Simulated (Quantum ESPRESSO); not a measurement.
# How the atoms sit in SnO

Romarchite (SnO), tetragonal, space group P4/nmm (No. 129), with a = 3.848 Å and c = 4.820 Å. Cell and atoms were relaxed with PBE with D2 dispersion in Quantum ESPRESSO.

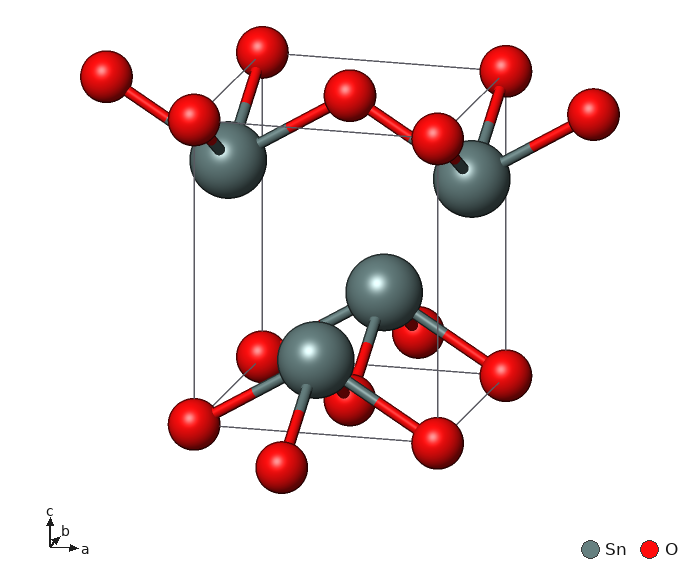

Thin lines mark the conventional cell. Atoms beyond the cell are drawn where they complete the neighbours of those inside.

Around each Sn lie four O, 2.25 Å away. Each O is bound to four Sn. The bonds drawn link the atoms into layers; none run from one layer to the next.

With 2 formula units in a cell of 71.4 Å³ the density is 6.27 g/cm³.

The run (Quantum ESPRESSO's pw.x, cell relaxation, PBE+D2, SnO, 4 atoms, k-mesh 8×8×6, cutoff 1142.9 eV) took 5.3 min on 4 MPI ranks of Intel Xeon Platinum 8488C (Sapphire Rapids), shared host.

[This study's Quantum ESPRESSO runs used version 7.5.]
